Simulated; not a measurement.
# GeC+ (doublet): wave-function methods side by side at distance Ge1–C2 = 4.292 Å, cc-pVDZ

Aim: climb from Hartree-Fock through coupled cluster and multireference methods for GeC+ (doublet) at one geometry and basis, and see what each rung misses.

Program: an electronic-structure code, Gaussian basis. Level of theory: cc-pVDZ, core rule «outside noble gas», up to 15 orbitals frozen. These are calculated values, not measurements.

Plan: UHF; CCSD(T) on UHF; BCCD(T) on ROHF; CISD as a restricted active space (open shells left free, so some higher excitations enter); CCSDT(Q) on ROHF; CCSDT(Q) on UHF; CASSCF and MRCISD+Q, 3 electrons in 3 orbitals; CASSCF and NEVPT2, 3 electrons in 3 orbitals; CASSCF and MRCISD+Q, 7 electrons in 8 orbitals; CASSCF and NEVPT4(SD), 7 electrons in 8 orbitals; CASSCF and NEVPT2, 7 electrons in 8 orbitals.

20 further runs of the same task are left out: 5 for a known fault of the program, 13 that didn't finish, 2 set aside as unsound or not needed. Runs told in other sessions of the task aren't counted.

## (1) The system

The geometry derives from a PBE0/def2-TZVP stationary point (not a proven minimum). One bond is set to the value named and the two fragments are kept rigid. No spin-orbit coupling is included. The filled d shell of Ge may be among the frozen orbitals whatever the setting's name suggests.

2 atoms, charge 1, spin multiplicity 2.

Atoms are counted from 1 here; the program's logs count them from 0.

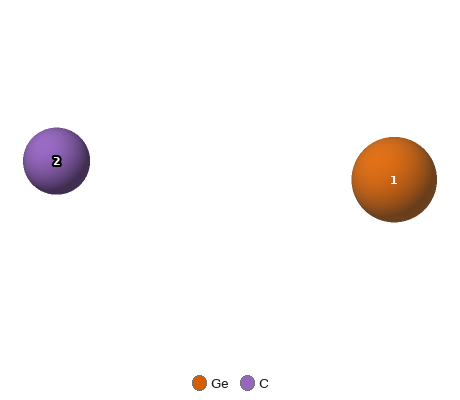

The structure; germanium orange, carbon purple; atoms are numbered from 1 in the order of the file.

In the tables R marks a restricted open-shell determinant and U an unrestricted one; 'pair' is the active space of 3 electrons in 3 orbitals; 'valence' is the active space of 7 electrons in 8 orbitals; energies count from the table's Hartree-Fock row.

## (2) UHF

in.yaml

```yaml
crystal:
  periodic: [false, false, false]
  atoms:
    - {symbol: Ge, position_ang: [0.000000, 0.000000, 0.000000]}
    - {symbol: C, position_ang: [0.000000, 0.000000, 4.292000]}
basis:
  gaussian: {orbitals: cc-pVDZ}
total_charge: 1
magnetization: {spin_polarized: true, initial_magnetization: 1}
hamiltonian: {xc: hf}
output: {orbitals: {seedname: orbitals}}
```

The run is started by

```sh
> dft run in.yaml --threads 1 --pin off --events-out ev --progress --plain --max-ram 2393MiB
```

The log of the run (excerpt; [...] marks lines left out):

```text
Functional definition: HF
  name "HF"
  cite "Fock, Z. Phys. 61, 126 (1930) doi:10.1007/BF01340294"
  parent pbe
[...]
462 factors; integrals over basis functions are off by at most 3.2e-4 eV
[...]
mean field -57489.72238270 eV, -2112.7083296308 hartree, gradient 2.1e-6 eV, S^2 1.765547; 15 other end points of the search recorded, 0 dependent functions left out
reference -57489.72238270 eV, -2112.7083296308 hartree; 19, 18 occupied and 22, 23 virtual orbitals, 462 factors
Total energy: -57489.72238270 eV, -2112.7083296308 hartree
```

It took 6 s on 1 thread of Intel Xeon at 2.60GHz, shared host.

From the report: ⟨S²⟩ of the determinant 1.766 (pure doublet: 0.75). The determinant of HF (⟨S²⟩ 1.77) is far from a pure spin state, so its energy mixes those of several spin states; that is harmless only where they are near-degenerate.

## (3) CCSD(T) on UHF

Edit in.yaml of step 2 so:

```diff
@@ -9,3 +9,3 @@
 magnetization: {spin_polarized: true, initial_magnetization: 1}
-hamiltonian: {xc: hf}
-output: {orbitals: {seedname: orbitals}}
+correlation: {method: ccsd_t, electrons: outside_noble_gas}
+output: {forces: true}
```

The command is unchanged.

The log of the run (excerpt; [...] marks lines left out):

```text
Functional definition: HF
  name "HF"
  cite "Fock, Z. Phys. 61, 126 (1930) doi:10.1007/BF01340294"
  parent pbe
[...]
462 factors; integrals over basis functions are off by at most 3.2e-4 eV
[...]
mean field -57489.72238270 eV, -2112.7083296308 hartree, gradient 2.1e-7 eV, S^2 1.765547; 46 other end points of the search recorded, 0 dependent functions left out
determinant -57489.72238270 eV, -2112.7083296308 hartree, with singles and doubles -57492.98769449 eV, -2112.8283276259 hartree
determinant -57489.72236574 eV, -2112.7083290076 hartree, with singles and doubles -57492.98767928 eV, -2112.8283270667 hartree
determinant -57489.71692543 eV, -2112.7081290800 hartree, with singles and doubles -57492.98269087 eV, -2112.8281437460 hartree
determinant -57489.71690714 eV, -2112.7081284078 hartree, with singles and doubles -57492.98267371 eV, -2112.8281431154 hartree
[...]
determinant -57489.00528854 eV, -2112.6819769063 hartree, with singles and doubles -57492.48321000 eV, -2112.8097881627 hartree
15 core orbitals not correlated: weight in the atoms' cores, before any rotation towards them, 1.000 or more for the frozen orbitals, at most 0.000 for the correlated occupied ones
reference -57489.72238270 eV, -2112.7083296308 hartree; 4, 3 occupied and 22, 23 virtual orbitals, 462 factors
second order -2.26888179 eV of doubles, -0.00000000 eV of singles
cycle   1  -3.26466283 eV  change   -3.1e-6 eV  update   7.9e-6
[...]
cycle   3  -3.26466515 eV  change   -1.1e-9 eV  update   4.9e-9
perturbative correction -0.03904142 eV, -0.0014347457 hartree
[...]
Total energy: -57493.02608927 eV, -2112.8297386080 hartree
Atom 0 at     0.000000     0.000000     0.000000 Å, force     0.000000    -0.000000     0.123392 eV/Å
Atom 1 at     0.000000     0.000000     4.292000 Å, force    -0.000000     0.000000    -0.123392 eV/Å
Dipole moment:    -0.000000     0.000000    -0.562537 e Å
```

Wall time 31 s (1 thread of Intel Xeon at 2.60GHz, shared host).

From the report: ⟨S²⟩ of the determinant 1.766 (pure doublet: 0.75); correlation -3.3037 eV; T1 0.010; largest double amplitude 0.12. The determinant of CCSD(T) (⟨S²⟩ 1.77) is far from a pure spin state, so its energy mixes those of several spin states; high orders of coupled cluster remove much of that, low ones don't.

## (4) BCCD(T) on ROHF

in.yaml

```yaml
crystal:
  periodic: [false, false, false]
  atoms:
    - {symbol: Ge, position_ang: [0.000000, 0.000000, 0.000000]}
    - {symbol: C, position_ang: [0.000000, 0.000000, 4.292000]}
basis:
  gaussian: {orbitals: cc-pVDZ}
total_charge: 1
magnetization: {spin_polarized: false, initial_magnetization: 1}
correlation: {method: bccd_t, electrons: outside_noble_gas}
```

Same command.

The log of the run (excerpt; [...] marks lines left out):

```text
Functional definition: HF
  name "HF"
  cite "Fock, Z. Phys. 61, 126 (1930) doi:10.1007/BF01340294"
  parent pbe
[...]
462 factors; integrals over basis functions are off by at most 3.2e-4 eV
[...]
mean field -57487.36272212 eV, -2112.6216137039 hartree, gradient 9.4e-6 eV, S^2 0.750000; 34 other end points of the search recorded, 0 dependent functions left out
[...]
determinant -57487.36272212 eV, -2112.6216137039 hartree, with singles and doubles -57491.39962115 eV, -2112.7699670070 hartree
determinant -57487.21987117 eV, -2112.6163640284 hartree, with singles and doubles -57491.32303811 eV, -2112.7671526322 hartree
determinant -57487.02978580 eV, -2112.6093785199 hartree, with singles and doubles -57491.12530631 eV, -2112.7598861225 hartree
determinant -57487.01242259 eV, -2112.6087404337 hartree, with singles and doubles -57491.11820853 eV, -2112.7596252841 hartree
[...]
determinant -57485.38128564 eV, -2112.5487972564 hartree, with singles and doubles -57491.18751359 eV, -2112.7621721981 hartree
determinant -57485.38128564 eV, -2112.5487972564 hartree, with singles and doubles -57492.97082175 eV, -2112.8277075641 hartree
unrestricted determinant -57489.72238270 eV, -2112.7083296308 hartree, S^2 1.7655
15 core orbitals not correlated: weight in the atoms' cores, before any rotation towards them, 1.000 or more for the frozen orbitals, at most 0.000 for the correlated occupied ones
reference -57485.38128564 eV, -2112.5487972564 hartree; 4, 3 occupied and 22, 23 virtual orbitals, 462 factors
second order -4.65457007 eV of doubles, -0.08808223 eV of singles
cycle   1  -8.44435608 eV  change   -8.5e-1 eV  update   1.5e-1
[...]
cycle  25  -7.59324497 eV  change    7.4e-6 eV  update   1.5e-6
perturbative correction -0.04047736 eV, -0.0014875155 hartree
WARN: these amplitudes may be one of several solutions (largest doubles amplitude 0.12, level shift 7.02 eV)
Total energy: -57493.01500797 eV, -2112.8293313777 hartree
```

Wall time 32 s (1 thread of Intel Xeon at 2.60GHz, shared host).

From the report: correlation -7.6337 eV; largest double amplitude 0.12. The report flags that the cluster equations may have other roots.

## (5) CISD as a restricted active space (open shells left free, so some higher excitations enter)

Edit in.yaml of step 4 so:

```diff
@@ -9,2 +9,2 @@
 magnetization: {spin_polarized: false, initial_magnetization: 1}
-correlation: {method: bccd_t, electrons: outside_noble_gas}
+correlation: {active_space: {ras: {orbitals: [3, 1, 22], electrons: 7, max_holes: 2, max_particles: 2}, fixed_orbitals: true}}
```

The command is unchanged.

The log of the run (excerpt; [...] marks lines left out):

```text
Functional definition: HF
  name "HF"
  cite "Fock, Z. Phys. 61, 126 (1930) doi:10.1007/BF01340294"
  parent pbe
[...]
462 factors; integrals over basis functions are off by at most 3.2e-4 eV
[...]
mean field -57487.36272212 eV, -2112.6216137039 hartree, gradient 9.4e-6 eV, S^2 0.750000; 25 other end points of the search recorded, 0 dependent functions left out
reference -57487.36272212 eV, -2112.6216137039 hartree; 19, 18 occupied and 22, 23 virtual orbitals, 462 factors
state -57491.11064609 eV, -2112.7593473696 hartree
Total energy: -57491.11064609 eV, -2112.7593473696 hartree
```

Wall time 5.5 s (1 thread of Intel Xeon at 2.60GHz, shared host).

From the report: 3,342 determinants.

## (6) CCSDT(Q) on ROHF

Edit in.yaml of step 5 so:

```diff
@@ -9,2 +9,2 @@
 magnetization: {spin_polarized: false, initial_magnetization: 1}
-correlation: {active_space: {ras: {orbitals: [3, 1, 22], electrons: 7, max_holes: 2, max_particles: 2}, fixed_orbitals: true}}
+correlation: {method: ccsdt_q, electrons: outside_noble_gas}
```

Same command.

The log of the run (excerpt; [...] marks lines left out):

```text
Functional definition: HF
  name "HF"
  cite "Fock, Z. Phys. 61, 126 (1930) doi:10.1007/BF01340294"
  parent pbe
[...]
731 factors; integrals over basis functions are off by at most 1.7e-7 eV
[...]
mean field -57487.36274421 eV, -2112.6216145157 hartree, gradient 8.7e-6 eV, S^2 0.750000; 33 other end points of the search recorded, 0 dependent functions left out
[...]
determinant -57487.36274421 eV, -2112.6216145157 hartree, with singles and doubles -57491.39966069 eV, -2112.7699684601 hartree
determinant -57487.21990914 eV, -2112.6163654237 hartree, with singles and doubles -57491.32316943 eV, -2112.7671574583 hartree
determinant -57487.02981449 eV, -2112.6093795741 hartree, with singles and doubles -57491.12532086 eV, -2112.7598866574 hartree
determinant -57487.01243629 eV, -2112.6087409372 hartree, with singles and doubles -57491.11819663 eV, -2112.7596248465 hartree
[...]
determinant -57486.29937546 eV, -2112.5825364351 hartree, with singles and doubles -57492.91595150 eV, -2112.8256911194 hartree
unrestricted determinant -57489.72239809 eV, -2112.7083301965 hartree, S^2 1.7655
15 core orbitals not correlated: weight in the atoms' cores, before any rotation towards them, 1.000 or more for the frozen orbitals, at most 0.000 for the correlated occupied ones
reference -57486.29937546 eV, -2112.5825364351 hartree; 4, 3 occupied and 22, 23 virtual orbitals, 731 factors
second order -3.87887097 eV of doubles, -0.08349488 eV of singles
cycle   1  -6.61657187 eV  change    4.2e-6 eV  update   3.0e-2
[...]
the amplitudes didn't converge, or were refused; trying again from first-order amplitudes
[...]
cycle 198  -6.70980645 eV  change    2.3e-8 eV  update   2.1e-7
perturbative correction 0.01976069 eV, 0.0007261920 hartree
WARN: the results are in doubt because among natural orbitals the method converges to other amplitudes
Total energy: -57492.98942122 eV, -2112.8283910821 hartree
In doubt: among natural orbitals the method converges to other amplitudes
```

Run time: 76 s. Hardware: 1 thread of Intel Xeon at 2.60GHz, shared host.

From the report: correlation -6.6900 eV; T1 0.247; largest double amplitude 1.47. The program marks this result as in doubt; its last lines say why.

## (7) CCSDT(Q) on UHF

Edit in.yaml of step 6 so:

```diff
@@ -8,3 +8,3 @@
 total_charge: 1
-magnetization: {spin_polarized: false, initial_magnetization: 1}
+magnetization: {spin_polarized: true, initial_magnetization: 1}
 correlation: {method: ccsdt_q, electrons: outside_noble_gas}
```

Launched as before.

The log of the run (excerpt; [...] marks lines left out):

```text
Functional definition: HF
  name "HF"
  cite "Fock, Z. Phys. 61, 126 (1930) doi:10.1007/BF01340294"
  parent pbe
[...]
731 factors; integrals over basis functions are off by at most 1.7e-7 eV
[...]
mean field -57489.72239809 eV, -2112.7083301965 hartree, gradient 4.9e-10 eV, S^2 1.765547; 38 other end points of the search recorded, 0 dependent functions left out
determinant -57489.72239809 eV, -2112.7083301965 hartree, with singles and doubles -57492.98771929 eV, -2112.8283285372 hartree
determinant -57489.71692254 eV, -2112.7081289735 hartree, with singles and doubles -57492.98269820 eV, -2112.8281440157 hartree
determinant -57489.68464904 eV, -2112.7069429444 hartree, with singles and doubles -57492.95506953 eV, -2112.8271286807 hartree
determinant -57489.59210524 eV, -2112.7035420226 hartree, with singles and doubles -57492.85612589 eV, -2112.8234925688 hartree
[...]
determinant -57489.07023638 eV, -2112.6843636955 hartree, with singles and doubles -57492.54489149 eV, -2112.8120549155 hartree
determinant -57489.06594223 eV, -2112.6842058885 hartree, with singles and doubles -57492.53951920 eV, -2112.8118574877 hartree
determinant -57489.00532587 eV, -2112.6819782784 hartree, with singles and doubles -57492.48326136 eV, -2112.8097900500 hartree
15 core orbitals not correlated: weight in the atoms' cores, before any rotation towards them, 1.000 or more for the frozen orbitals, at most 0.000 for the correlated occupied ones
reference -57489.72239809 eV, -2112.7083301965 hartree; 4, 3 occupied and 22, 23 virtual orbitals, 731 factors
second order -2.26889130 eV of doubles, -0.00000000 eV of singles
cycle   1  -2.91934138 eV  change   -6.5e-1 eV  update   7.1e-2
[...]
cycle 128  -3.31879322 eV  change    9.0e-8 eV  update   8.2e-7
perturbative correction -0.00091973 eV, -0.0000337996 hartree
Total energy: -57493.04211105 eV, -2112.8303273973 hartree
```

Wall time 40 s (1 thread of Intel Xeon at 2.60GHz, shared host).

From the report: ⟨S²⟩ of the determinant 1.766 (pure doublet: 0.75); correlation -3.3197 eV; T1 0.010; largest double amplitude 0.13. The determinant of CCSDT(Q) (⟨S²⟩ 1.77) is far from a pure spin state, so its energy mixes those of several spin states; high orders of coupled cluster remove much of that, low ones don't.

[end of part 1 of 2]
